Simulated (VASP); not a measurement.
# MnS (Alabandite): the relaxed cell at several levels, part 2 of 3

Aim: relax MnS (Alabandite) at several levels and hold each cell against experiment. LASPH is on for some levels and off for others; the table marks which. The start is a cell from a database of measured crystal structures.

VASP 6.6.1, plane waves and PAW; the level of theory is named at each step.

Still holding for the runs below: The cell holds one magnetic atom, so no antiferromagnetic order fits into it. Experiment finds antiferromagnetic order in this phase (below 150 K, arxiv:1108.4537), so this ferromagnetic run describes another state. The k-mesh is coarse for a metal.

So far. Step 2 (Relaxation with PBE): It ends with forces that vanish by symmetry and a pressure of 0.01 GPa. The volume lies -7.2 % from that of the database's start, which holds the thermal and zero-point expansion of its experiment. The conventional cell has a = 5.095 Å. Against its usual tendency, PBE gives a cell smaller than the listed one. The largest moment is 4.10 μB.

### 3. Relaxation with LDA

This step: LDA, spin-polarised from a ferromagnetic start (one magnetic atom a cell); plane waves and PAW (Mn_pv, S) (VASP 6.6.1).

LDA, the lowest rung, knows the local density alone.

Contents of INCAR:

```
SYSTEM = MnS
PREC = Accurate
ENCUT = 520
EDIFF = 1E-06
NELM = 100
ISMEAR = -1
SIGMA = 0.05
LREAL = .FALSE.
ALGO = Normal
GGA = CA
NBANDS = 19
ISPIN = 2
MAGMOM = 4 0
LMAXMIX = 4
LORBIT = 11
LWAVE = .FALSE.
LCHARG = .FALSE.
KPAR = 2
IBRION = 2
NSW = 60
ISIF = 3
EDIFFG = -0.01
```

Contents of POSCAR:

```
MnS
1.0
    0.0000000000      2.6122500000      2.6122500000
    2.6122500000      0.0000000000      2.6122500000
    2.6122500000      2.6122500000      0.0000000000
Mn S
1 1
Direct
    0.0000000000      0.0000000000      0.0000000000
    0.5000000000      0.5000000000      0.5000000000
```

Contents of KPOINTS:

```
Automatic mesh
0
Gamma
6 6 6
0 0 0
```

The projector-augmented-wave data sets are Mn_pv and S (PBE family, release 64).

Started as:

```bash
> mpirun -np 2 vasp_std
```

What it wrote:

```text
[banner, memory and clock lines left out]
running    2 mpi-ranks, on    1 nodes
 distrk:  each k-point on    1 cores,    2 groups
 distr:  one band on    1 cores,    1 groups

 POSCAR found type information on POSCAR MnS
 POSCAR found :  2 types and       2 ions
|                                                                             |
|               ----> ADVICE to this user running VASP <----                  |
|                                                                             |
|     You enforced a specific xc type in the INCAR file but a different       |
|     [... a line on the potential file left out ...]
|     I HOPE YOU KNOW WHAT YOU ARE DOING!                                     |
|                                                                             |

 LDA part: xc-table for (Slater(with rela. corr.)+CA(PZ))
 , standard interpolation
 POSCAR, INCAR and KPOINTS ok, starting setup
 FFT: planning ... GRIDC
 FFT: planning ... GRID_SOFT
 FFT: planning ... GRID
 WAVECAR not read
 entering main loop
       N       E                     dE             d eps       ncg     rms          rms(c)
DAV:   1     0.148512763360E+03    0.14851E+03   -0.10255E+04  1216   0.104E+03
DAV:   2    -0.856179925833E+01   -0.15707E+03   -0.14856E+03  1290   0.288E+02
DAV:   3    -0.161724681153E+02   -0.76107E+01   -0.75133E+01  1418   0.691E+01
DAV:   4    -0.162747660102E+02   -0.10230E+00   -0.10219E+00  1367   0.815E+00
DAV:   5    -0.162763064860E+02   -0.15405E-02   -0.15404E-02  1365   0.106E+00    0.111E+01
DAV:   6    -0.152050699850E+02    0.10712E+01   -0.69074E+00  1342   0.309E+01    0.107E+01
DAV:   7    -0.150125908017E+02    0.19248E+00   -0.96064E-01  1312   0.144E+01    0.531E+00
DAV:   8    -0.150094307160E+02    0.31601E-02   -0.34882E-02  1344   0.145E+00    0.288E+00
DAV:   9    -0.150011226104E+02    0.83081E-02   -0.89802E-03  1560   0.101E+00    0.563E-01
DAV:  10    -0.150026496049E+02   -0.15270E-02   -0.30579E-03  1317   0.568E-01    0.154E-01
DAV:  11    -0.150026032490E+02    0.46356E-04   -0.45901E-04  1359   0.138E-01    0.980E-02
DAV:  12    -0.150026177300E+02   -0.14481E-04   -0.55706E-05  1359   0.619E-02    0.617E-02
DAV:  13    -0.150026196998E+02   -0.19698E-05   -0.25553E-06  1317   0.176E-02    0.370E-02
DAV:  14    -0.150026226468E+02   -0.29470E-05   -0.15033E-06  1084   0.147E-02    0.468E-03
DAV:  15    -0.150026226773E+02   -0.30469E-07   -0.22363E-07   656   0.312E-03
   1 F= -.15002623E+02 E0= -.14998473E+02  d E =-.150026E+02  mag=     4.4911
 curvature:   0.00 expect dE= 0.000E+00 dE for cont linesearch  0.000E+00
 trial: gam= 0.00000 g(F)=  0.865E-61 g(S)=  0.588E+00 ort = 0.000E+00 (trialstep = 0.100E+01)
 search vector abs. value=  0.588E+00
 bond charge predicted
       N       E                     dE             d eps       ncg     rms          rms(c)
DAV:   1    -0.304119846748E+02   -0.15409E+02   -0.16176E+02  1303   0.149E+02    0.420E+01
DAV:   2    -0.259213742680E+02    0.44906E+01   -0.96452E+01  1273   0.111E+02    0.317E+01
DAV:   3    -0.160765950160E+02    0.98448E+01   -0.81341E+01  1303   0.804E+01    0.143E+01
DAV:   4    -0.150268703866E+02    0.10497E+01   -0.45531E+00  1319   0.184E+01    0.906E+00
DAV:   5    -0.153311867472E+02   -0.30432E+00   -0.24720E-01  1452   0.441E+00    0.637E+00
DAV:   6    -0.153919282818E+02   -0.60742E-01   -0.13997E-01  1449   0.402E+00    0.207E+00
DAV:   7    -0.153942183909E+02   -0.22901E-02   -0.27961E-02  1318   0.159E+00    0.777E-01
DAV:   8    -0.153919015778E+02    0.23168E-02   -0.37158E-03  1340   0.680E-01    0.339E-01
DAV:   9    -0.153915097803E+02    0.39180E-03   -0.86331E-04  1334   0.350E-01    0.247E-01
DAV:  10    -0.153914989960E+02    0.10784E-04   -0.91956E-05  1343   0.114E-01    0.765E-02
DAV:  11    -0.153915007354E+02   -0.17394E-05   -0.14900E-05  1313   0.355E-02    0.423E-02
DAV:  12    -0.153915001411E+02    0.59423E-06   -0.22979E-06   974   0.167E-02
   2 F= -.15391500E+02 E0= -.15386170E+02  d E =-.388877E+00  mag=     3.4860
[...]
3 F= -.15300904E+02 E0= -.15293173E+02  d E =-.298281E+00  mag=     3.1728
[...]
4 F= -.15422034E+02 E0= -.15417638E+02  d E =-.419411E+00  mag=     3.4456
[...]
5 F= -.15421795E+02 E0= -.15417406E+02  d E =-.419172E+00  mag=     3.4444
[...]
6 F= -.15421916E+02 E0= -.15417509E+02  d E =-.121507E-03  mag=     3.4455
 trial-energy change:   -0.000122  1 .order   -0.000099   -0.000788    0.000590
 step:   0.6251(harm=  0.6003)  dis= 0.00000  next Energy=   -15.422034 (dE=-0.239E-03)
 bond charge predicted
       N       E                     dE             d eps       ncg     rms          rms(c)
DAV:   1    -0.154251433593E+02   -0.32272E-02   -0.35176E-02  1297   0.249E+00    0.517E-01
DAV:   2    -0.154231597761E+02    0.19836E-02   -0.13998E-02  1300   0.175E+00    0.491E-01
DAV:   3    -0.154221263266E+02    0.10334E-02   -0.16024E-03  1306   0.656E-01    0.114E-01
DAV:   4    -0.154220655545E+02    0.60772E-04   -0.17620E-04  1264   0.732E-02    0.644E-02
DAV:   5    -0.154220503985E+02    0.15156E-04   -0.29251E-05  1392   0.586E-02    0.276E-02
DAV:   6    -0.154220474707E+02    0.29278E-05   -0.27811E-06  1289   0.144E-02    0.933E-03
DAV:   7    -0.154220472111E+02    0.25959E-06   -0.48907E-07   920   0.590E-03
   7 F= -.15422047E+02 E0= -.15417652E+02  d E =-.252699E-03  mag=     3.4451
 curvature:  -0.30 expect dE=-0.219E-05 dE for cont linesearch -0.219E-05
 trial: gam= 0.00000 g(F)=  0.212E-60 g(S)=  0.731E-05 ort =-0.741E-04 (trialstep = 0.965E+00)
 search vector abs. value=  0.731E-05
 reached required accuracy - stopping structural energy minimisation
```

Elapsed: 78 s, on 2 MPI ranks of AMD EPYC 7R43, shared host; peak memory 0.26 GiB.

OUTCAR, selected parts (step 3):

```text
The static configuration has the point symmetry O_h .

 Found     16 irreducible k-points:

   NELECT =      19.0000    total number of electrons

 E-fermi :   9.2898

 spin component 1
 k-point     1 :       0.0000    0.0000    0.0000
  band No.  band energies     occupation
    ...
      8       6.3572      1.00000
      9       6.3572      1.00000
     10       7.3268      1.00000
     11       7.3268      1.00000
     12       7.3268      1.00000
     13      13.5131      0.00000
     14      18.8990      0.00000
     15      18.8990      0.00000
     16      18.8990      0.00000
     17      20.3199      0.00000
    ...

 k-point     2 :       0.1667    0.0000    0.0000
  band No.  band energies     occupation
    ...
      8       6.4656      1.00000
      9       6.4656      1.00000
     10       7.2625      1.00000
     11       8.7525      0.99998
     12       8.7525      0.99998
     13      14.6561      0.00000
     14      17.3647      0.00000
     15      18.5145      0.00000
     16      18.5145      0.00000
     17      20.8442      0.00000
    ...

 k-point     3 :       0.3333    0.0000    0.0000
  band No.  band energies     occupation
    ...
      6       4.1249      1.00000
      7       4.1249      1.00000
      8       6.9580      1.00000
      9       6.9580      1.00000
     10       7.5112      1.00000
     11      10.3844      0.00000
     12      10.3844      0.00000
     13      13.4307      0.00000
     14      16.3860      0.00000
     15      16.3860      0.00000
    ...

 k-point     4 :       0.5000    0.0000    0.0000
  band No.  band energies     occupation
    ...
      6       3.7613      1.00000
      7       3.7613      1.00000
      8       7.2367      1.00000
      9       7.2367      1.00000
     10       7.7508      1.00000
     11      11.1956      0.00000
     12      11.1956      0.00000
     13      12.4643      0.00000
     14      15.1880      0.00000
     15      15.1880      0.00000
    ...

  Total       -0.0100520     -0.0100520     -0.0100520      0.0000000     -0.0000000     -0.0000000
  in kB       -0.5886148     -0.5886148     -0.5886148      0.0000000     -0.0000000     -0.0000000
  external PRESSURE =      -0.5886148 kB  Pullay stress =       0.0000000 kB

  energy-cutoff  :      520.00
  volume of cell :       27.36
      direct lattice vectors                 reciprocal lattice vectors
    -0.000000000  2.391662685  2.391662685    -0.209059582  0.209059582  0.209059582
     2.391662685 -0.000000000  2.391662685     0.209059582 -0.209059582  0.209059582
     2.391662685  2.391662685  0.000000000     0.209059582  0.209059582 -0.209059582

 POSITION                                       TOTAL-FORCE (eV/Angst)
 -----------------------------------------------------------------------------------
      0.00000      0.00000      0.00000         0.000000     -0.000000     -0.000000
      2.39166      2.39166      2.39166        -0.000000      0.000000      0.000000
 -----------------------------------------------------------------------------------
    total drift:                               -0.000000      0.000000      0.000000

  FREE ENERGIE OF THE ION-ELECTRON SYSTEM (eV)
  ---------------------------------------------------
  free  energy   TOTEN  =       -15.4220472111 eV

  energy  without entropy=      -15.4132574967  energy(sigma->0) =      -15.41765235

 total charge
# of ion       s       p       d       tot
------------------------------------------
    1        0.276   6.254   5.165  11.695
    2        1.315   2.397   0.000   3.712
--------------------------------------------------
tot          1.590   8.651   5.165  15.407

 magnetization (x)
# of ion       s       p       d       tot
------------------------------------------
    1        0.051   0.034   3.116   3.200
    2        0.020   0.030   0.000   0.050
--------------------------------------------------
tot          0.071   0.064   3.116   3.251

[... 8 parts as in an earlier step ...]

[... 9 further parts left out ...]
```

CONTCAR:

```
MnS
   1.00000000000000
    -0.0000000000000000    2.3916626848217062    2.3916626848217057
     2.3916626848217057   -0.0000000000000000    2.3916626848217057
     2.3916626848217057    2.3916626848217062    0.0000000000000000
  Mn              S
     1     1
Direct
     0.0000000000000000    0.0000000000000000    0.0000000000000000
     0.5000000000000000    0.5000000000000000    0.5000000000000000
```

The PAW data sets were made with PBE, though LDA sets exist; this is a small mismatch. After so large a change of volume the plane waves of the start cell no longer fit, so the final stress carries a basis-set error.

Step by step:

```
step  energy less that of the first step (eV)  largest force (eV/Å)  pressure (GPa)  volume (Å³)
   1                                   0.0000                0.0000          -12.81        35.65
   2                                  -0.3889                0.0000           -6.36        28.79
   3                                  -0.2983                0.0000           14.68        24.73
   4                                  -0.4194                0.0000           -0.29        27.39
   5                                  -0.4192                0.0000            0.60        27.24
   6                                  -0.4193                0.0000           -0.44        27.45
   7                                  -0.4194                0.0000           -0.06        27.36
```

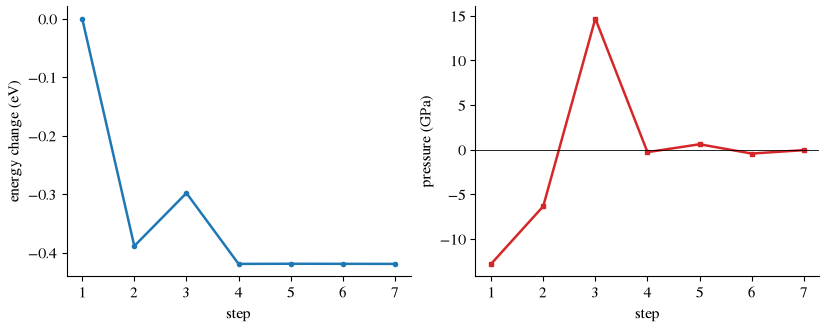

Energy and pressure along the relaxation.

```
conventional cell, symmetrised  before  after   change
                         a (Å)   5.224  4.783   -8.4 %
                         b (Å)   5.224  4.783   -8.4 %
                         c (Å)   5.224  4.783   -8.4 %
              volume (Å³/atom)   17.83  13.68  -23.3 %
```

Final coordinates:

```xyz
2
Lattice="0.0000 2.3917 2.3917 2.3917 0.0000 2.3917 2.3917 2.3917 0.0000" Properties=species:S:1:pos:R:3 pbc="T T T"
Mn    0.0000    0.0000    0.0000
S     2.3917    2.3917    2.3917
```

Numbers from this step:

```
free energy (TOTEN)                               : -15.42 eV
energy at zero smearing                           : -15.42 eV
Fermi energy                                      : 9.290 eV
pressure                                          : -0.05886 GPa
moment of the cell, from the last line of the log : 3.445 μB
SCF cycles over all ionic steps                   : 73
```

Spin moment in the PAW sphere by atom:

```
atom  spin moment in the PAW sphere (μB)
 Mn1                                3.20
  S2                                0.05
```

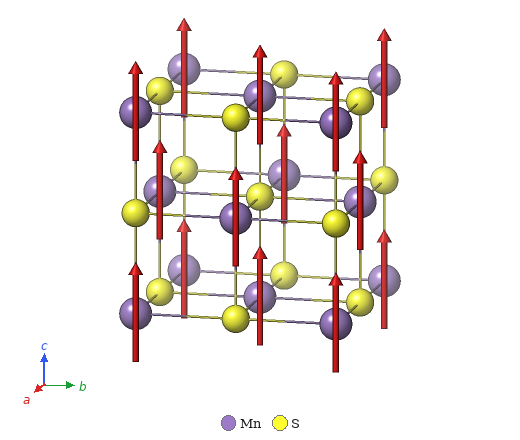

Spin moment in the PAW sphere as arrows, the longest 3.2 μB. Up and down stand for the sign. Arrows give size and sign along the axis of quantisation, drawn up and down the page. Some periodic images of atoms are drawn too.

It ends at 13.68 Å³/atom, -23.3 % from the start, with -0.06 GPa left. The conventional cell has a = 4.783 Å. The largest moment is 3.20 μB. That is far more than a functional's usual error.

### 4. Relaxation with r2SCAN

This step: r2SCAN, spin-polarised from a ferromagnetic start (one magnetic atom a cell); plane waves and PAW (Mn_pv, S) (VASP 6.6.1).

r2SCAN adds the kinetic-energy density, costs more than a GGA and is run with LASPH.

Changes to INCAR since step 3:

```diff
@@ -9,3 +9,4 @@
 ALGO = Normal
-GGA = CA
+METAGGA = R2SCAN
+LASPH = .TRUE.
 NBANDS = 19
```

POSCAR is that of step 3.

KPOINTS is that of step 3.

Started as:

```bash
> mpirun -np 2 vasp_std
```

What it wrote:

```text
[banner, memory and clock lines left out]
running    2 mpi-ranks, on    1 nodes
[...]
[... a notice as in an earlier step ...]

 LDA part: xc-table for (None), standard interpolation
 POSCAR, INCAR and KPOINTS ok, starting setup
[...]
entering main loop
       N       E                     dE             d eps       ncg     rms          rms(c)
DAV:   1     0.142021055835E+03    0.14202E+03   -0.10510E+04  1216   0.107E+03
DAV:   2    -0.211667957707E+02   -0.16319E+03   -0.15407E+03  1290   0.298E+02
DAV:   3    -0.290311891859E+02   -0.78644E+01   -0.77724E+01  1402   0.717E+01
DAV:   4    -0.291372929522E+02   -0.10610E+00   -0.10600E+00  1362   0.842E+00
[...]
DAV:  14    -0.248752800973E+02   -0.16098E-04   -0.76993E-06  1258   0.288E-02    0.140E-02
DAV:  15    -0.248752821114E+02   -0.20141E-05   -0.23410E-06  1313   0.124E-02    0.573E-03
DAV:  16    -0.248752829995E+02   -0.88810E-06   -0.31472E-07   647   0.398E-03
   1 F= -.24875283E+02 E0= -.24874084E+02  d E =-.248753E+02  mag=     4.9688
[...]
N       E                     dE             d eps       ncg     rms          rms(c)
DAV:   1    -0.248874836913E+02   -0.12202E-01   -0.19089E-01  1291   0.566E+00    0.115E+00
DAV:   2    -0.248750241735E+02    0.12460E-01   -0.25934E-02  1306   0.239E+00    0.982E-01
DAV:   3    -0.248760699932E+02   -0.10458E-02   -0.29920E-03  1289   0.460E-01    0.259E-01
DAV:   4    -0.248758153728E+02    0.25462E-03   -0.29279E-04  1336   0.141E-01    0.150E-01
DAV:   5    -0.248757011703E+02    0.11420E-03   -0.12561E-04  1338   0.703E-02    0.755E-02
DAV:   6    -0.248757008355E+02    0.33478E-06   -0.47374E-05  1380   0.783E-02    0.476E-02
DAV:   7    -0.248756737002E+02    0.27135E-04   -0.18713E-05  1275   0.486E-02    0.633E-03
DAV:   8    -0.248756722873E+02    0.14129E-05   -0.55749E-07   820   0.644E-03    0.326E-03
DAV:   9    -0.248756719358E+02    0.35154E-06   -0.87779E-08   620   0.254E-03
   2 F= -.24875672E+02 E0= -.24874287E+02  d E =-.388936E-03  mag=     4.9631
 trial-energy change:   -0.000389  1 .order   -0.000303   -0.000730    0.000124
 step:   0.9062(harm=  0.8548)  dis= 0.00000  next Energy=   -24.875678 (dE=-0.395E-03)
 reached required accuracy - stopping structural energy minimisation
```

Run time: 2.5 min. Hardware: 2 MPI ranks; peak memory 0.3 GiB.

Parts of OUTCAR (step 4):

```text
  Total        0.0170556      0.0170556      0.0170556     -0.0000000      0.0000000     -0.0000000
  in kB        0.7720817      0.7720817      0.7720817     -0.0000000      0.0000000     -0.0000000
  external PRESSURE =       0.7720817 kB  Pullay stress =       0.0000000 kB

 POSITION                                       TOTAL-FORCE (eV/Angst)
 -----------------------------------------------------------------------------------
      2.60592      2.60592      0.00000         0.000000     -0.000000     -0.000000
      2.60592      2.60592      2.60592        -0.000000      0.000000      0.000000
 -----------------------------------------------------------------------------------
    total drift:                                0.000000      0.000000      0.000000

  FREE ENERGIE OF THE ION-ELECTRON SYSTEM (eV)
  ---------------------------------------------------
  free  energy   TOTEN  =       -24.8756719358 eV

  energy  without entropy=      -24.8729028936  energy(sigma->0) =      -24.87428741

 magnetization (x)
# of ion       s       p       d       tot
------------------------------------------
    1        0.050   0.037   4.401   4.488
    2        0.029   0.106   0.000   0.135
--------------------------------------------------
tot          0.080   0.143   4.401   4.623

[... 2 parts as in an earlier step ...]

[... 2 further parts left out ...]
[key lines of the parts left out:]
E-fermi :   6.6688
```

The PAW data sets were made with PBE, which is usual practice but a small mismatch for other functionals.

Relaxation path:

```
step  energy less that of the first step (eV)  largest force (eV/Å)  pressure (GPa)  volume (Å³)
   1                                   0.0000                0.0000           -0.45        35.65
   2                                  -0.0004                0.0000            0.08        35.39
```

```
conventional cell, symmetrised  before  after  change
                         a (Å)   5.224  5.212  -0.2 %
                         b (Å)   5.224  5.212  -0.2 %
                         c (Å)   5.224  5.212  -0.2 %
              volume (Å³/atom)   17.83  17.70  -0.7 %
```

The relaxed structure:

```cif
data_structure
_symmetry_space_group_name_H-M 'P 1'
_symmetry_Int_Tables_number 1
_cell_length_a 3.6853
_cell_length_b 3.6853
_cell_length_c 3.6853
_cell_angle_alpha 60.000
_cell_angle_beta 60.000
_cell_angle_gamma 60.000
_cell_volume 35.39
loop_
_atom_site_label
_atom_site_type_symbol
_atom_site_fract_x
_atom_site_fract_y
_atom_site_fract_z
_atom_site_occupancy
Mn1 Mn 0.00000 0.00000 0.00000 1
S2 S 0.50000 0.50000 0.50000 1
```

It ends at 17.70 Å³/atom, -0.7 % from the start, with 0.08 GPa left. The conventional cell has a = 5.212 Å. The largest moment is 4.49 μB.

(Continued in part 3 of 3.)

[Lines on the potential files, build, host, timing and source positions are cut from VASP's logs without a mark.]

[Logs are printed without paths, hosts, clocks, repeated set-up lines and the standing remarks that a program may print on its own settings, such as how far it seeks lower states.]

[Hosts, paths, dates, database ids (printed as entryN), source tags and the programs' standing remarks are cut or masked in the printed files.]

[A measured line is paired with the nearest computed mode of its activity, which favours agreement.]

[In band tables of VASP the shares of atoms and orbitals are scaled to a sum of 1 inside the atoms' spheres.]
